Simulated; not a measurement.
# BH2− (triplet): correlated methods under varied settings at scale of all distances = 1.479

Aim: run BH2− (triplet) at one geometry under a spread of methods, basis sets, frozen cores, active spaces and options, and see what each costs and gives.

Program: an electronic-structure code, Gaussian basis. Level of theory: the settings change from run to run. These are calculated values, not measurements.

## 1. The system

The geometry derives from a PBE0/def2-TZVPD stationary point (not a proven minimum). All distances are scaled together.

3 atoms, charge -1, spin multiplicity 3.

Atoms are counted from 1 here; the program's logs count them from 0.

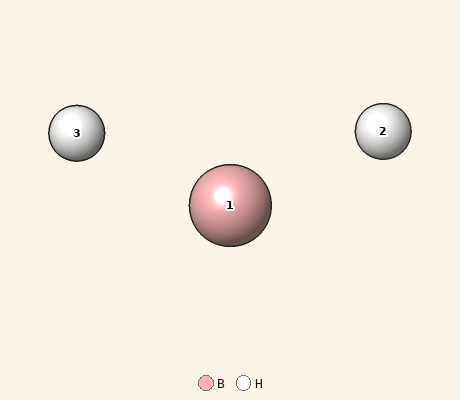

The structure; boron pink, hydrogen white; atoms are numbered from 1 in the order of the file.

## 2. CCSD(T) on ROHF/6-31G*

in.yaml reads:

```yaml
crystal:
  periodic: [false, false, false]
  atoms:
    - {symbol: B, position_ang: [0.000000, -0.121121, 0.000000]}
    - {symbol: H, position_ang: [0.000000, 0.649562, -1.613697]}
    - {symbol: H, position_ang: [0.000000, 0.649562, 1.613697]}
basis:
  gaussian: {orbitals: "6-31G*"}
total_charge: -1
magnetization: {spin_polarized: false, initial_magnetization: 2}
correlation: {method: ccsd_t, electrons: valence}
accuracy: high
output: {forces: true}
```

On the command line:

```
dft run in.yaml --threads 1 --pin off --events-out ev --progress --plain --max-ram 2393MiB
```

Standard output, shortened:

```text
Functional definition: HF
  name "HF"
  cite "Fock, Z. Phys. 61, 126 (1930) doi:10.1007/BF01340294"
  parent pbe
[...]
348 factors; integrals over basis functions are off by at most 2.8e-9 eV
[...]
mean field -696.41114693 eV, -25.5926376053 hartree, gradient 1.7e-8 eV, S^2 2.000000; 1 other end points of the search recorded, 0 dependent functions left out
[...]
determinant -696.41114693 eV, -25.5926376053 hartree, with singles and doubles -698.81245576 eV, -25.6808840770 hartree
determinant -694.15333812 eV, -25.5096646617 hartree, with singles and doubles -696.72868414 eV, -25.6043068825 hartree
1 core orbitals not correlated: weight in the atoms' cores, before any rotation towards them, 1.000 or more for the frozen orbitals, at most 0.000 for the correlated occupied ones
reference -696.41114693 eV, -25.5926376053 hartree; 4, 2 occupied and 14, 16 virtual orbitals, 348 factors
second order -1.67410263 eV of doubles, -0.03375061 eV of singles
cycle   1  -2.40111977 eV  change    1.9e-4 eV  update   6.0e-4
[...]
cycle  21  -2.40110314 eV  change  -2.6e-12 eV  update  3.5e-10
perturbative correction -0.08792767 eV, -0.0032312822 hartree
[...]
Total energy: -698.90017773 eV, -25.6841078002 hartree
Atom 0 at     0.000000    -0.121121     0.000000 Å, force    -0.000000     1.866934    -0.000000 eV/Å
Atom 1 at     0.000000     0.649562    -1.613697 Å, force     0.000000    -0.933467     2.554195 eV/Å
Atom 2 at     0.000000     0.649562     1.613697 Å, force     0.000000    -0.933467    -2.554195 eV/Å
Dipole moment:     0.000000    -0.070408     0.000000 e Å
```

Wall time 0.54 s (1 thread of AMD EPYC 7R43, shared host).

From the report: correlation -2.4890 eV; T1 0.032; largest double amplitude 0.09.

## 3. MRCISD+Q(relaxed)(6,4)/def2-SVPD

in.yaml: that of step 2 with these lines changed.

```diff
@@ -7,7 +7,5 @@
 basis:
-  gaussian: {orbitals: "6-31G*"}
+  gaussian: {orbitals: def2-SVPD}
 total_charge: -1
 magnetization: {spin_polarized: false, initial_magnetization: 2}
-correlation: {method: ccsd_t, electrons: valence}
-accuracy: high
-output: {forces: true}
+correlation: {method: fic_mrcisd_q_relaxed, electrons: valence, active_space: {window: {electrons: 6, orbitals: 4}}}
```

The command is unchanged.

Standard output, shortened:

```text
Functional definition: HF
  name "HF"
  cite "Fock, Z. Phys. 61, 126 (1930) doi:10.1007/BF01340294"
  parent pbe
[...]
361 factors; integrals over basis functions are off by at most 9.6e-4 eV
[...]
mean field -696.50953399 eV, -25.5962532630 hartree, gradient 1.6e-6 eV, S^2 2.000000; 3 other end points of the search recorded, 0 dependent functions left out
reference -696.50953399 eV, -25.5962532630 hartree; 5, 3 occupied and 31, 33 virtual orbitals, 361 factors
state -696.50953399 eV, -25.5962532630 hartree
contracted CI cycle   1: correlation 0.00000000 eV, 0.0000000000 hartree, residual 1.15e1 eV
contracted CI cycle   2: correlation -2.77947035 eV, -0.1021436512 hartree, residual 2.65e0 eV
contracted CI cycle   3: correlation -2.97649036 eV, -0.1093840033 hartree, residual 1.13e0 eV
contracted CI cycle   4: correlation -3.00844300 eV, -0.1105582411 hartree, residual 3.69e-1 eV
contracted CI cycle   5: correlation -3.01198462 eV, -0.1106883931 hartree, residual 1.04e-1 eV
contracted CI cycle   6: correlation -3.01233873 eV, -0.1107014065 hartree, residual 3.93e-2 eV
contracted CI cycle   7: correlation -3.01238958 eV, -0.1107032751 hartree, residual 1.43e-2 eV
contracted CI cycle   8: correlation -3.01239725 eV, -0.1107035570 hartree, residual 5.52e-3 eV
contracted CI cycle   9: correlation -3.01239822 eV, -0.1107035926 hartree, residual 1.80e-3 eV
contracted CI cycle  10: correlation -3.01239831 eV, -0.1107035960 hartree, residual 6.11e-4 eV
contracted CI cycle  11: correlation -3.01239832 eV, -0.1107035964 hartree, residual 2.00e-4 eV
state -696.50953399 eV, -25.5962532630 hartree; corrected -699.82150213 eV, -25.7179658471 hartree
Total energy: -699.82150213 eV, -25.7179658471 hartree
```

It took 0.51 s on 1 thread of AMD EPYC 7R43, shared host.

From the report: 4 determinants; active occupations 2.00, 2.00, 1.00, 1.00.

## 4. BCCD on ROHF/x2c-TZVPPall

in.yaml reads:

```yaml
crystal:
  periodic: [false, false, false]
  atoms:
    - {symbol: B, position_ang: [0.000000, -0.121121, 0.000000]}
    - {symbol: H, position_ang: [0.000000, 0.649562, -1.613697]}
    - {symbol: H, position_ang: [0.000000, 0.649562, 1.613697]}
basis:
  gaussian: {orbitals: x2c-TZVPPall}
total_charge: -1
magnetization: {spin_polarized: false, initial_magnetization: 2}
correlation: {method: bccd, electrons: outside_noble_gas}
```

The command is unchanged.

Standard output, shortened:

```text
Functional definition: HF
  name "HF"
  cite "Fock, Z. Phys. 61, 126 (1930) doi:10.1007/BF01340294"
  parent pbe
[...]
340 factors; integrals over basis functions are off by at most 1.3e-3 eV
[...]
mean field -697.46447125 eV, -25.6313465600 hartree, gradient 1.5e-6 eV, S^2 2.000000; 1 other end points of the search recorded, 0 dependent functions left out
[...]
determinant -697.46447125 eV, -25.6313465600 hartree, with singles and doubles -701.05944338 eV, -25.7634593490 hartree
determinant -695.44644924 eV, -25.5571856191 hartree, with singles and doubles -699.23816280 eV, -25.6965285224 hartree
1 core orbitals not correlated: weight in the atoms' cores, before any rotation towards them, 1.000 or more for the frozen orbitals, at most 0.000 for the correlated occupied ones
reference -697.46447125 eV, -25.6313465600 hartree; 4, 2 occupied and 54, 56 virtual orbitals, 340 factors
second order -2.74286661 eV of doubles, -0.04712169 eV of singles
cycle   1  -3.49020621 eV  change   -2.0e-1 eV  update   2.4e-2
[...]
cycle  11  -3.50668961 eV  change   -1.7e-6 eV  update   5.7e-6
Total energy: -700.97116086 eV, -25.7602150262 hartree
Relativity: scalar
```

Run time: 1.5 s. Hardware: 1 thread of AMD EPYC 7R43, shared host.

From the report: correlation -3.5067 eV; largest double amplitude 0.06.

## 5. MP2 on ROHF/def2-TZVP

in.yaml: that of step 4 with these lines changed.

```diff
@@ -7,5 +7,7 @@
 basis:
-  gaussian: {orbitals: x2c-TZVPPall}
+  gaussian: {orbitals: def2-TZVP}
 total_charge: -1
 magnetization: {spin_polarized: false, initial_magnetization: 2}
-correlation: {method: bccd, electrons: outside_noble_gas}
+correlation: {method: mp2, electrons: outside_noble_gas}
+scf: {lower_state_search: light}
+output: {forces: true}
```

Same command.

Standard output, shortened:

```text
Functional definition: HF
  name "HF"
  cite "Fock, Z. Phys. 61, 126 (1930) doi:10.1007/BF01340294"
  parent pbe
[...]
300 factors; integrals over basis functions are off by at most 3.8e-4 eV
[...]
mean field -697.28001502 eV, -25.6245679188 hartree, gradient 2.6e-6 eV, S^2 2.000000; 0 other end points of the search recorded, 0 dependent functions left out
[...]
1 core orbitals not correlated: weight in the atoms' cores, before any rotation towards them, 1.000 or more for the frozen orbitals, at most 0.000 for the correlated occupied ones
reference -697.28001502 eV, -25.6245679188 hartree; 4, 2 occupied and 38, 40 virtual orbitals, 300 factors
second order -2.57714348 eV of doubles, -0.04662266 eV of singles
[...]
Total energy: -699.90378117 eV, -25.7209895462 hartree
Atom 0 at     0.000000    -0.121121     0.000000 Å, force     0.000000     2.302616     0.000000 eV/Å
Atom 1 at     0.000000     0.649562    -1.613697 Å, force    -0.000000    -1.151308     3.006866 eV/Å
Atom 2 at     0.000000     0.649562     1.613697 Å, force    -0.000000    -1.151308    -3.006866 eV/Å
Dipole moment:    -0.000000    -0.027558    -0.000000 e Å
```

Wall time 0.3 s (1 thread of AMD EPYC 7R43, shared host).

## 6. NEVPT2(6,4)/def2-SVP

in.yaml reads:

```yaml
crystal:
  periodic: [false, false, false]
  atoms:
    - {symbol: B, position_ang: [0.000000, -0.121121, 0.000000]}
    - {symbol: H, position_ang: [0.000000, 0.649562, -1.613697]}
    - {symbol: H, position_ang: [0.000000, 0.649562, 1.613697]}
basis:
  gaussian: {orbitals: def2-SVP}
total_charge: -1
magnetization: {spin_polarized: false, initial_magnetization: 2}
correlation: {method: sc_nevpt2, electrons: valence, active_space: {window: {electrons: 6, orbitals: 4}, states: [{multiplicity: 3, weights: [0.5, 1, 0.5]}]}}
```

The command is unchanged.

Standard output, shortened:

```text
Functional definition: HF
  name "HF"
  cite "Fock, Z. Phys. 61, 126 (1930) doi:10.1007/BF01340294"
  parent pbe
[...]
413 factors; integrals over basis functions are off by at most 2.0e-7 eV
[...]
mean field -696.44344369 eV, -25.5938244891 hartree, gradient 1.3e-6 eV, S^2 2.000000; 0 other end points of the search recorded, 0 dependent functions left out
reference -696.44344369 eV, -25.5938244891 hartree; 5, 3 occupied and 19, 21 virtual orbitals, 413 factors
state -695.88893949 eV, -25.5734468358 hartree
state -691.83154149 eV, -25.4243402097 hartree
state -690.56700729 eV, -25.3778694346 hartree
state -695.88893949 eV, -25.5734468358 hartree; corrected -698.24189355 eV, -25.6599163026 hartree
state -691.83154149 eV, -25.4243402097 hartree; corrected -694.38899681 eV, -25.5183249590 hartree
state -690.56700729 eV, -25.3778694346 hartree; corrected -693.06122443 eV, -25.4695302241 hartree
Total energy: -695.02027790 eV, -25.5415241111 hartree
```

Wall time 0.15 s (1 thread of AMD EPYC 7R43, shared host).

From the report: 4 determinants; active occupations (of the averaged states) 2.00, 1.50, 1.25, 1.25.

## 7. BCCD(T) on UHF/pcseg-2

in.yaml reads:

```yaml
crystal:
  periodic: [false, false, false]
  atoms:
    - {symbol: B, position_ang: [0.000000, -0.121121, 0.000000]}
    - {symbol: H, position_ang: [0.000000, 0.649562, -1.613697]}
    - {symbol: H, position_ang: [0.000000, 0.649562, 1.613697]}
basis:
  gaussian: {orbitals: pcseg-2}
total_charge: -1
magnetization: {spin_polarized: true, initial_magnetization: 2}
correlation: {method: bccd_t, electrons: valence}
scf: {omitted_lower_state_checks: [cluster_reference]}
output: {forces: true}
```

Same command.

Standard output, shortened:

```text
Functional definition: HF
  name "HF"
  cite "Fock, Z. Phys. 61, 126 (1930) doi:10.1007/BF01340294"
  parent pbe
[...]
329 factors; integrals over basis functions are off by at most 5.9e-4 eV
[...]
mean field -697.34391765 eV, -25.6269162968 hartree, gradient 3.8e-6 eV, S^2 2.015096; 4 other end points of the search recorded, 0 dependent functions left out
1 core orbitals not correlated: weight in the atoms' cores, before any rotation towards them, 1.000 or more for the frozen orbitals, at most 0.000 for the correlated occupied ones
reference -697.34391765 eV, -25.6269162968 hartree; 4, 2 occupied and 53, 55 virtual orbitals, 329 factors
second order -2.57890486 eV of doubles, -0.00000000 eV of singles
cycle   1  -3.01092424 eV  change   -4.3e-1 eV  update   7.4e-2
[...]
cycle  16  -3.28374093 eV  change   -2.3e-7 eV  update   4.6e-7
perturbative correction -0.14785146 eV, -0.0054334409 hartree
[...]
Total energy: -700.77551004 eV, -25.7530249911 hartree
Atom 0 at     0.000000    -0.121121     0.000000 Å, force    -0.000000     2.024546    -0.000000 eV/Å
Atom 1 at     0.000000     0.649562    -1.613697 Å, force     0.000000    -1.012273     2.655181 eV/Å
Atom 2 at     0.000000     0.649562     1.613697 Å, force    -0.000000    -1.012273    -2.655181 eV/Å
Dipole moment:    -0.000000    -0.065090     0.000000 e Å
Checks for a lower state left out: cluster_reference
```

It took 3.9 s on 1 thread of AMD EPYC 7R43, shared host; peak memory 0.29 GiB.

From the report: ⟨S²⟩ of the determinant 2.015 (pure triplet: 2.00); correlation -3.4316 eV; largest double amplitude 0.05.

## 8. CCSDT(Q) on UHF/6-31++G**

in.yaml reads:

```yaml
crystal:
  periodic: [false, false, false]
  atoms:
    - {symbol: B, position_ang: [0.000000, -0.121121, 0.000000]}
    - {symbol: H, position_ang: [0.000000, 0.649562, -1.613697]}
    - {symbol: H, position_ang: [0.000000, 0.649562, 1.613697]}
basis:
  gaussian: {orbitals: "6-31++G**"}
total_charge: -1
magnetization: {spin_polarized: true, initial_magnetization: 2}
correlation: {method: ccsdt_q, electrons: valence}
accuracy: high
```

Launched as before.

Standard output, shortened:

```text
Functional definition: HF
  name "HF"
  cite "Fock, Z. Phys. 61, 126 (1930) doi:10.1007/BF01340294"
  parent pbe
[...]
574 factors; integrals over basis functions are off by at most 2.6e-9 eV
[...]
mean field -697.19671373 eV, -25.6215066527 hartree, gradient 2.4e-8 eV, S^2 2.011638; 13 other end points of the search recorded, 0 dependent functions left out
determinant -697.19671373 eV, -25.6215066527 hartree, with singles and doubles -699.99752811 eV, -25.7244346826 hartree
determinant -695.75163208 eV, -25.5684008816 hartree, with singles and doubles -698.61101409 eV, -25.6734812322 hartree
determinant -694.43257549 eV, -25.5199264459 hartree, with singles and doubles -697.32425470 eV, -25.6261936968 hartree
determinant -694.15358891 eV, -25.5096738781 hartree, with singles and doubles -696.89870915 eV, -25.6105551862 hartree
determinant -694.09217401 eV, -25.5074169221 hartree, with singles and doubles -697.14977030 eV, -25.6197815133 hartree
determinant -694.07194409 eV, -25.5066734865 hartree, with singles and doubles -696.83172753 eV, -25.6080936571 hartree
1 core orbitals not correlated: weight in the atoms' cores, before any rotation towards them, 1.000 or more for the frozen orbitals, at most 0.000 for the correlated occupied ones
reference -697.19671373 eV, -25.6215066527 hartree; 4, 2 occupied and 26, 28 virtual orbitals, 574 factors
second order -2.10236324 eV of doubles, -0.00000000 eV of singles
cycle   1  -2.48110883 eV  change   -3.8e-1 eV  update   8.1e-2
[...]
cycle  29  -2.95605370 eV  change   2.2e-10 eV  update  3.3e-10
perturbative correction -0.00293704 eV, -0.0001079341 hartree
Total energy: -700.15570447 eV, -25.7302475567 hartree
```

It took 4.6 s on 1 thread of AMD EPYC 7R43, shared host.

From the report: ⟨S²⟩ of the determinant 2.012 (pure triplet: 2.00); correlation -2.9590 eV; T1 0.042; largest double amplitude 0.08.

## 9. NEVPT2(4,6)/aug-cc-pVDZ

in.yaml reads:

```yaml
crystal:
  periodic: [false, false, false]
  atoms:
    - {symbol: B, position_ang: [0.000000, -0.121121, 0.000000]}
    - {symbol: H, position_ang: [0.000000, 0.649562, -1.613697]}
    - {symbol: H, position_ang: [0.000000, 0.649562, 1.613697]}
basis:
  gaussian: {orbitals: aug-cc-pVDZ}
total_charge: -1
magnetization: {spin_polarized: false, initial_magnetization: 2}
correlation: {method: sc_nevpt2, electrons: outside_noble_gas, active_space: {window: {electrons: 4, orbitals: 6}}}
```

Launched as before.

Standard output, shortened:

```text
Functional definition: HF
  name "HF"
  cite "Fock, Z. Phys. 61, 126 (1930) doi:10.1007/BF01340294"
  parent pbe
[...]
400 factors; integrals over basis functions are off by at most 9.0e-4 eV
[...]
mean field -697.26014270 eV, -25.6238376242 hartree, gradient 3.2e-6 eV, S^2 2.000000; 5 other end points of the search recorded, 0 dependent functions left out
reference -697.26014270 eV, -25.6238376242 hartree; 5, 3 occupied and 36, 38 virtual orbitals, 400 factors
state -698.25540456 eV, -25.6604128229 hartree
state -698.25540456 eV, -25.6604128229 hartree; corrected -700.01425566 eV, -25.7250494088 hartree
state -698.24101987 eV, -25.6598841956 hartree
state -698.24101987 eV, -25.6598841956 hartree; corrected -700.00979539 eV, -25.7248854970 hartree
state -698.25540456 eV, -25.6604128229 hartree; corrected -700.01425566 eV, -25.7250494088 hartree
Total energy: -700.01425566 eV, -25.7250494088 hartree
```

Run time: 1.6 s. Hardware: 1 thread of AMD EPYC 7R43, shared host.

From the report: 112 determinants; active occupations 1.93, 1.00, 0.99, 0.06, 0.01, 0.01.

## 10. CASCI(4,5)/def2-SVP

in.yaml reads:

```yaml
crystal:
  periodic: [false, false, false]
  atoms:
    - {symbol: B, position_ang: [0.000000, -0.121121, 0.000000]}
    - {symbol: H, position_ang: [0.000000, 0.649562, -1.613697]}
    - {symbol: H, position_ang: [0.000000, 0.649562, 1.613697]}
basis:
  gaussian: {orbitals: def2-SVP}
total_charge: -1
magnetization: {spin_polarized: false, initial_magnetization: 2}
correlation: {active_space: {window: {electrons: 4, orbitals: 5}, fixed_orbitals: true}}
scf: {lower_state_search: light}
```

Same command.

Standard output:

```text
Functional definition: HF
  name "HF"
  cite "Fock, Z. Phys. 61, 126 (1930) doi:10.1007/BF01340294"
  parent pbe
  exchange = exact_x
  correlation = 0
254 factors; integrals over basis functions are off by at most 8.9e-4 eV
mean field evaluation 1: about -694.8985 eV, gradient 9.3e0 eV
mean field evaluation 2: about -694.9030 eV, gradient 9.2e0 eV
mean field evaluation 4: about -696.2729 eV, gradient 2.1e0 eV
mean field evaluation 8: about -696.4434 eV, gradient 3.0e-3 eV
mean field -696.44340583 eV, -25.5938230980 hartree, gradient 1.3e-6 eV, S^2 2.000000; 0 other end points of the search recorded, 0 dependent functions left out
reference -696.44340583 eV, -25.5938230980 hartree; 5, 3 occupied and 19, 21 virtual orbitals, 254 factors
state -696.70066458 eV, -25.6032771828 hartree
Total energy: -696.70066458 eV, -25.6032771828 hartree
```

Run time: 0.09 s. Hardware: 1 thread of AMD EPYC 7R43, shared host.

From the report: 24 determinants; active occupations 1.97, 1.00, 1.00, 0.02, 0.01.

## 11. The runs in one table

Where basis and cores are those of an earlier FCI/6-31++G** run (-700.1563 eV), and the state is the same kind, the miss against it is given.

| level | correlated | functions | energy (eV) | from FCI (meV) | time |
| --- | --- | --- | --- | --- | --- |
| CCSD(T) on ROHF/6-31G* | valence | 19 | -698.9002 |  | 0.54 s |
| MRCISD+Q(relaxed)(6,4)/def2-SVPD | valence | 36 | -699.8215 |  | 0.51 s |
| BCCD on ROHF/x2c-TZVPPall | outside noble gas | 59 | -700.9712 |  | 1.5 s |
| MP2 on ROHF/def2-TZVP | outside noble gas | 43 | -699.9038 |  | 0.3 s |
| NEVPT2(6,4)/def2-SVP (mean of several states) | valence | 24 | -695.0203 |  | 0.15 s |
| BCCD(T) on UHF/pcseg-2 | valence | 58 | -700.7755 |  | 3.9 s |
| CCSDT(Q) on UHF/6-31++G** | valence | 31 | -700.1557 | 0.6 | 4.6 s |
| NEVPT2(4,6)/aug-cc-pVDZ | outside noble gas | 41 | -700.0143 |  | 1.6 s |
| CASCI(4,5)/def2-SVP |  | 24 | -696.7007 |  | 0.09 s |

## 12. Outcome

| quantity | value |
| --- | --- |
| runs | 9 |
| quickest | CASCI(4,5)/def2-SVP, 0.09 s |
| slowest | CCSDT(Q) on UHF/6-31++G**, 4.6 s |

**Reading.** Total energies in different bases, with other cores or another treatment of relativity can't be set against each other. CCSDT(Q) on UHF/6-31++G** took 51 times as long as CASCI(4,5)/def2-SVP; the jobs differ in more than the method.
